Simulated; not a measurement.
# GeH₂F (doublet): correlated methods under varied settings

Aim: run GeH₂F (doublet) at one geometry under a spread of methods and options, and see what each costs and gives.

Computed with an electronic-structure code, Gaussian basis. Level: the settings change from run to run.

30 further runs of the same task are left out: 16 for a known fault of the program, 5 that didn't finish, 9 set aside as unsound or not needed.

## 1. The system

The geometry is a PBE0/def2-TZVP stationary point (not a proven minimum). No spin-orbit coupling is included. The filled d shell of Ge may be among the frozen orbitals whatever the setting's name suggests; the logs give the count.

4 atoms, charge 0, spin multiplicity 2.

Atoms are counted from 1 here; the program's logs count them from 0.

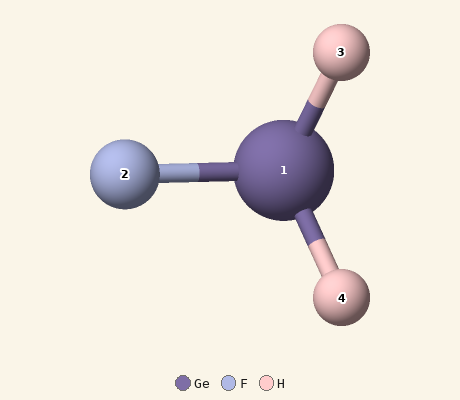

The structure; germanium purple, fluorine light blue, hydrogen pink; atoms are numbered from 1 in the order of the file.

## 2. MRCISD+Q(11,6)/STO-3G

The input, in.yaml:

```yaml
crystal:
  periodic: [false, false, false]
  atoms:
    - {symbol: Ge, position_ang: [-0.034065, 0.000000, 0.343866]}
    - {symbol: F, position_ang: [0.057140, -0.000001, -1.399029]}
    - {symbol: H, position_ang: [0.688990, -1.294147, 0.794154]}
    - {symbol: H, position_ang: [0.688989, 1.294148, 0.794153]}
basis:
  gaussian: {orbitals: STO-3G}
magnetization: {spin_polarized: false, initial_magnetization: 1}
correlation: {method: fic_mrcisd_q, electrons: outside_noble_gas, active_space: {window: {electrons: 11, orbitals: 6}}}
```

Launch:

```sh
$ dft run in.yaml --threads 1 --pin off --events-out ev --progress --plain --max-ram 2393MiB
```

Standard output:

```text
Functional definition: HF
  name "HF"
  cite "Fock, Z. Phys. 61, 126 (1930) doi:10.1007/BF01340294"
  parent pbe
  exchange = exact_x
  correlation = 0
278 factors; integrals over basis functions are off by at most 3.0e-5 eV
mean field evaluation 1: about -58527.4443 eV, gradient 1.5e1 eV
mean field evaluation 2: about -58527.4721 eV, gradient 1.5e1 eV
mean field evaluation 4: about -58529.0311 eV, gradient 1.9e0 eV
mean field evaluation 8: about -58529.0741 eV, gradient 1.0e-4 eV
mean field -58529.07409966 eV, -2150.9038007313 hartree, gradient 2.4e-6 eV, S^2 0.750000; 0 other end points of the search recorded, 0 dependent functions left out
reference -58529.07409966 eV, -2150.9038007313 hartree; 22, 21 occupied and 3, 4 virtual orbitals, 278 factors
state -58529.07409966 eV, -2150.9038007313 hartree
contracted CI cycle   1: correlation 0.00000000 eV, 0.0000000000 hartree, residual 8.14e0 eV
contracted CI cycle   2: correlation -1.61837689 eV, -0.0594742539 hartree, residual 2.28e0 eV
contracted CI cycle   3: correlation -1.73938681 eV, -0.0639212862 hartree, residual 5.67e-1 eV
contracted CI cycle   4: correlation -1.74652385 eV, -0.0641835676 hartree, residual 1.44e-1 eV
contracted CI cycle   5: correlation -1.74697121 eV, -0.0642000077 hartree, residual 5.06e-2 eV
contracted CI cycle   6: correlation -1.74702620 eV, -0.0642020286 hartree, residual 1.54e-2 eV
contracted CI cycle   7: correlation -1.74703136 eV, -0.0642022183 hartree, residual 3.93e-3 eV
contracted CI cycle   8: correlation -1.74703169 eV, -0.0642022305 hartree, residual 1.37e-3 eV
state -58529.07409966 eV, -2150.9038007313 hartree; corrected -58530.91219500 eV, -2150.9713494889 hartree
WARN: 5 active orbitals are nearly empty or full. The corrections depend on them more than the energy does, and are more stable in an active space without them
Total energy: -58530.91219500 eV, -2150.9713494889 hartree
```

Wall time 0.6 s (1 thread of Arm Neoverse V2, shared host).

From the report: 4 determinants; active occupations 2.00, 2.00, 2.00, 2.00, 2.00, 1.00. The report marks this result as in doubt.

## 3. CCSD/cc-pVDZ

The input, in.yaml:

```yaml
crystal:
  periodic: [false, false, false]
  atoms:
    - {symbol: Ge, position_ang: [-0.034065, 0.000000, 0.343866]}
    - {symbol: F, position_ang: [0.057140, -0.000001, -1.399029]}
    - {symbol: H, position_ang: [0.688990, -1.294147, 0.794154]}
    - {symbol: H, position_ang: [0.688989, 1.294148, 0.794153]}
basis:
  gaussian: {orbitals: cc-pVDZ}
magnetization: {spin_polarized: true, initial_magnetization: 1}
hamiltonian: {xc: {name: r2SCAN}}
correlation: {method: ccsd, electrons: outside_noble_gas}
```

Launched as before.

Standard output:

```text
Functional definition: r2SCAN
  name "r2SCAN"
  cite "Furness, Kaplan, Ning, Perdew & Sun, J. Phys. Chem. Lett. 11, 8208 (2020) doi:10.1021/acs.jpclett.0c02405"
  cite "Furness, Kaplan, Ning, Perdew & Sun, J. Phys. Chem. Lett. 11, 9248 (2020) doi:10.1021/acs.jpclett.0c03077"
  parent r2scan
  parameter k0 = 0.174
  parameter k1 = 0.065
  parameter a1 = 4.9479
  exchange = r2scan_x(k0 = k0, k1 = k1, a1 = a1)
  correlation = r2scan_c
543 factors; integrals over basis functions are off by at most 9.2e-4 eV
mean field evaluation 1: about -59263.2193 eV, gradient 2.2e1 eV
mean field evaluation 2: about -59263.2201 eV, gradient 2.2e1 eV
mean field evaluation 4: about -59264.7530 eV, gradient 3.6e0 eV
mean field evaluation 8: about -59264.8345 eV, gradient 5.2e-2 eV
mean field evaluation 16: about -59264.8345 eV, gradient 1.1e-5 eV
mean field -59264.83454312 eV, -2177.9424983119 hartree, gradient 1.4e-6 eV, S^2 0.751996; 0 other end points of the search recorded, 0 dependent functions left out
15 core orbitals not correlated: weight in the atoms' cores, before any rotation towards them, 0.939 or more for the frozen orbitals, at most 0.060 for the correlated occupied ones
reference -59209.39680475 eV, -2175.9051990041 hartree; 7, 6 occupied and 29, 30 virtual orbitals, 543 factors
second order -7.82634038 eV of doubles, -0.37555377 eV of singles
cycle   1  -7.98928990 eV  change    2.0e-1 eV  update   9.6e-2
cycle   2  -8.25482104 eV  change   -2.7e-1 eV  update   4.4e-2
cycle   3  -8.33786234 eV  change   -8.3e-2 eV  update   9.3e-3
cycle   4  -8.34000519 eV  change   -2.1e-3 eV  update   2.7e-3
cycle   5  -8.33968366 eV  change    3.2e-4 eV  update   1.2e-3
cycle   6  -8.34004298 eV  change   -3.6e-4 eV  update   5.9e-4
cycle   7  -8.34001540 eV  change    2.8e-5 eV  update   2.2e-4
cycle   8  -8.34004509 eV  change   -3.0e-5 eV  update   7.3e-5
cycle   9  -8.34008010 eV  change   -3.5e-5 eV  update   2.8e-5
cycle  10  -8.34007654 eV  change    3.6e-6 eV  update   9.3e-6
Total energy: -59217.73688130 eV, -2176.2116911639 hartree
```

Run time: 3.7 s. Hardware: 1 thread of Arm Neoverse V2, shared host.

From the report: ⟨S²⟩ of the determinant 0.752 (pure doublet: 0.75); correlation -8.3401 eV; T1 0.019; largest double amplitude 0.04. The orbitals are Kohn-Sham ones, so correlation energy and T1 don't compare with those on Hartree-Fock orbitals.

## 4. HF/6-31G

The input, in.yaml:

```yaml
crystal:
  periodic: [false, false, false]
  atoms:
    - {symbol: Ge, position_ang: [-0.034065, 0.000000, 0.343866]}
    - {symbol: F, position_ang: [0.057140, -0.000001, -1.399029]}
    - {symbol: H, position_ang: [0.688990, -1.294147, 0.794154]}
    - {symbol: H, position_ang: [0.688989, 1.294148, 0.794153]}
basis:
  gaussian: {orbitals: 6-31G}
magnetization: {spin_polarized: false, initial_magnetization: 1}
hamiltonian: {xc: hf}
scf: {lower_state_search: light}
output: {orbitals: {seedname: orbitals}}
```

The command is unchanged.

Standard output:

```text
Functional definition: HF
  name "HF"
  cite "Fock, Z. Phys. 61, 126 (1930) doi:10.1007/BF01340294"
  parent pbe
  exchange = exact_x
  correlation = 0
394 factors; integrals over basis functions are off by at most 4.7e-4 eV
mean field evaluation 1: about -59199.0715 eV, gradient 2.6e1 eV
mean field evaluation 2: about -59199.1226 eV, gradient 2.6e1 eV
mean field evaluation 4: about -59200.7386 eV, gradient 1.5e0 eV
mean field evaluation 8: about -59200.7587 eV, gradient 1.2e-1 eV
mean field -59200.75872716 eV, -2175.5877555075 hartree, gradient 3.0e-5 eV, S^2 0.750000; 0 other end points of the search recorded, 0 dependent functions left out
reference -59200.75872716 eV, -2175.5877555075 hartree; 22, 21 occupied and 20, 21 virtual orbitals, 394 factors
Total energy: -59200.75872716 eV, -2175.5877555075 hartree
```

Wall time 0.33 s (1 thread of Arm Neoverse V2, shared host).

## 5. MP2 on UHF/6-31G*

The input, in.yaml:

```yaml
crystal:
  periodic: [false, false, false]
  atoms:
    - {symbol: Ge, position_ang: [-0.034065, 0.000000, 0.343866]}
    - {symbol: F, position_ang: [0.057140, -0.000001, -1.399029]}
    - {symbol: H, position_ang: [0.688990, -1.294147, 0.794154]}
    - {symbol: H, position_ang: [0.688989, 1.294148, 0.794153]}
basis:
  gaussian: {orbitals: "6-31G*"}
magnetization: {spin_polarized: true, initial_magnetization: 1}
correlation: {method: mp2, electrons: outside_noble_gas}
accuracy: high
```

Launched as before.

Standard output:

```text
Functional definition: HF
  name "HF"
  cite "Fock, Z. Phys. 61, 126 (1930) doi:10.1007/BF01340294"
  parent pbe
  exchange = exact_x
  correlation = 0
995 factors; integrals over basis functions are off by at most 4.0e-9 eV
mean field evaluation 1: about -59201.1958 eV, gradient 1.9e1 eV
mean field evaluation 2: about -59201.2203 eV, gradient 1.9e1 eV
mean field evaluation 4: about -59202.8795 eV, gradient 1.7e0 eV
mean field evaluation 8: about -59202.9263 eV, gradient 3.2e-1 eV
mean field evaluation 16: about -59202.9281 eV, gradient 9.5e-9 eV
mean field -59202.92811903 eV, -2175.6674791885 hartree, gradient 1.6e-8 eV, S^2 0.753120; 0 other end points of the search recorded, 0 dependent functions left out
15 core orbitals not correlated: weight in the atoms' cores, before any rotation towards them, 0.947 or more for the frozen orbitals, at most 0.052 for the correlated occupied ones
reference -59202.92811903 eV, -2175.6674791885 hartree; 7, 6 occupied and 32, 33 virtual orbitals, 995 factors
second order -6.61492312 eV of doubles, -0.00000000 eV of singles
Total energy: -59209.54304215 eV, -2175.9105731293 hartree
```

It took 1.1 s on 1 thread of Arm Neoverse V2, shared host.

From the report: ⟨S²⟩ of the determinant 0.753 (pure doublet: 0.75).

## 6. BCCD(T)/cc-pVDZ

in.yaml, as its differences from that of step 5:

```diff
@@ -8,5 +8,6 @@
 basis:
-  gaussian: {orbitals: "6-31G*"}
+  gaussian: {orbitals: cc-pVDZ}
 magnetization: {spin_polarized: true, initial_magnetization: 1}
-correlation: {method: mp2, electrons: outside_noble_gas}
-accuracy: high
+hamiltonian: {xc: {name: PBE}}
+correlation: {method: bccd_t, electrons: outside_noble_gas}
+output: {forces: true}
```

Same command.

Standard output:

```text
Functional definition: PBE
  name "PBE"
  cite "Perdew, Burke & Ernzerhof, Phys. Rev. Lett. 77, 3865 (1996) doi:10.1103/PhysRevLett.77.3865"
  parent pbe
  parameter kappa = 0.804
  parameter beta = 0.06672455060314922
  exchange = pbe_x(kappa = kappa, mu = beta*pi^2/3)
  correlation = pbe_c(beta = beta)
543 factors; integrals over basis functions are off by at most 9.2e-4 eV
mean field evaluation 1: about -59253.0954 eV, gradient 2.3e1 eV
mean field evaluation 2: about -59253.0922 eV, gradient 2.3e1 eV
mean field evaluation 4: about -59254.7629 eV, gradient 5.0e0 eV
mean field evaluation 8: about -59254.9403 eV, gradient 7.0e-2 eV
mean field evaluation 16: about -59254.9404 eV, gradient 7.0e-6 eV
mean field -59254.94035011 eV, -2177.5788934254 hartree, gradient 7.0e-6 eV, S^2 0.750975; 0 other end points of the search recorded, 0 dependent functions left out
15 core orbitals not correlated: weight in the atoms' cores, before any rotation towards them, 0.935 or more for the frozen orbitals, at most 0.064 for the correlated occupied ones
reference -59209.08052819 eV, -2175.8935760549 hartree; 7, 6 occupied and 29, 30 virtual orbitals, 543 factors
second order -7.96057388 eV of doubles, -0.55992293 eV of singles
cycle   1  -8.22631009 eV  change    2.7e-1 eV  update   1.1e-1
cycle   2  -8.49954585 eV  change   -2.7e-1 eV  update   5.5e-2
cycle   3  -8.58705491 eV  change   -8.8e-2 eV  update   1.1e-2
cycle   4  -8.59268374 eV  change   -5.6e-3 eV  update   4.1e-3
cycle   5  -8.59201323 eV  change    6.7e-4 eV  update   2.1e-3
cycle   6  -8.59132732 eV  change    6.9e-4 eV  update   7.7e-4
cycle   7  -8.59113169 eV  change    2.0e-4 eV  update   2.5e-4
cycle   8  -8.59118068 eV  change   -4.9e-5 eV  update   9.5e-5
cycle   9  -8.59120950 eV  change   -2.9e-5 eV  update   3.4e-5
cycle  10  -8.59120004 eV  change    9.5e-6 eV  update   1.3e-5
cycle  11  -8.59120196 eV  change   -1.9e-6 eV  update   4.7e-6
cycle  12  -8.59120392 eV  change   -2.0e-6 eV  update   2.0e-6
perturbative correction -0.16323295 eV, -0.0059987004 hartree
the calculation of the forces begins
Total energy: -59217.83496507 eV, -2176.2152956759 hartree
Atom 0 at    -0.034065     0.000000     0.343866 Å, force    -0.038609     0.000000     0.535611 eV/Å
Atom 1 at     0.057140    -0.000001    -1.399029 Å, force    -0.022091    -0.000000    -0.717120 eV/Å
Atom 2 at     0.688990    -1.294147     0.794154 Å, force     0.030350    -0.048073     0.090755 eV/Å
Atom 3 at     0.688989     1.294148     0.794153 Å, force     0.030350     0.048073     0.090755 eV/Å
Dipole moment:    -0.052142     0.000000     0.424815 e Å
```

Wall time 6.5 s (1 thread of Arm Neoverse V2, shared host).

From the report: ⟨S²⟩ of the determinant 0.751 (pure doublet: 0.75); correlation -8.7544 eV; largest double amplitude 0.04.

## 7. The runs in one table

Where basis and cores are those of an earlier UCCSDT(Q)/cc-pVDZ run (-59218.1583 eV), and the state is the same kind, the miss against it is given. † marks a result that the program doubts.

| level | correlated | functions | energy (eV) | from UCCSDT(Q) (meV) | time |
| --- | --- | --- | --- | --- | --- |
| MRCISD+Q(11,6)/STO-3G † | outside noble gas | 25 | -58530.9122 |  | 0.6 s |
| CCSD/cc-pVDZ (on r2SCAN orbitals) | outside noble gas | 51 | -59217.7369 | 421.4 | 3.7 s |
| HF/6-31G |  | 42 | -59200.7587 |  | 0.33 s |
| MP2 on UHF/6-31G* | outside noble gas | 54 | -59209.5430 |  | 1.1 s |
| BCCD(T)/cc-pVDZ (on PBE orbitals) | outside noble gas | 51 | -59217.8350 | 323.4 | 6.5 s |

## 8. Summary of results

| quantity | value |
| --- | --- |
| runs | 5 |
| quickest | HF/6-31G, 0.33 s |
| slowest | BCCD(T)/cc-pVDZ (on PBE orbitals), 6.5 s |

Total energies in different bases, with other cores or another treatment of relativity can't be set against each other. BCCD(T)/cc-pVDZ (on PBE orbitals) took 20 times as long as HF/6-31G; the jobs differ in more than the method. Among the correlated runs with a miss given, it spans +323 to +421 meV. Cores frozen from Kohn-Sham orbitals shift the total energy.
